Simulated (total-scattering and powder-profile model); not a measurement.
# Reading a structure type from G(r)

The pair distribution function below belongs to a cubic compound of lead and sulfur in the ratio 1 : 1. It was computed for neutrons, with data up to Q = 40 Å⁻¹. What is the structure, and how long is the edge of its cell?

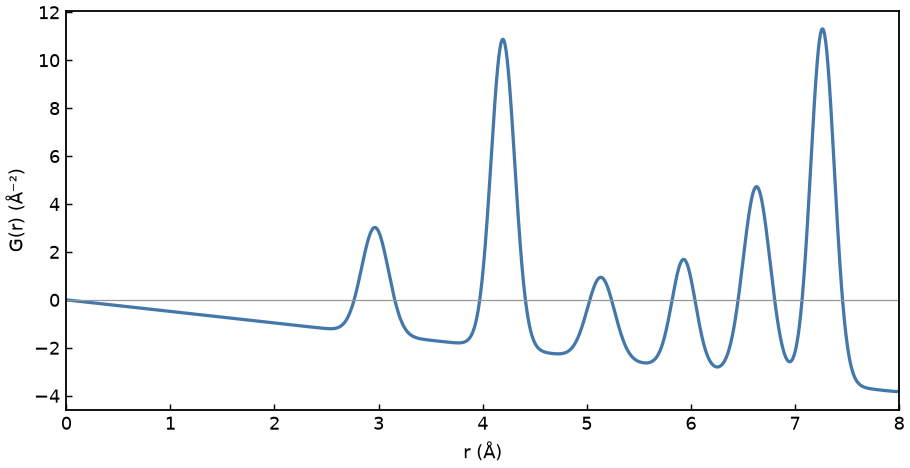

**Solution.** The first three peaks stand at 2.96 Å, 4.19 Å and 5.13 Å, in the ratio 1 : 1.42 : 1.73. For a compound AB the common cubic types give 1 : √2 : √3 (rock salt), 1 : 1.63 : 1.91 (zinc blende) and 1 : 1.15 : 1.63 (caesium chloride), so this is rock salt. The edge is a = 2r₁ = 5.92 Å; the structure of PbS used for the curve has 5.931 Å.
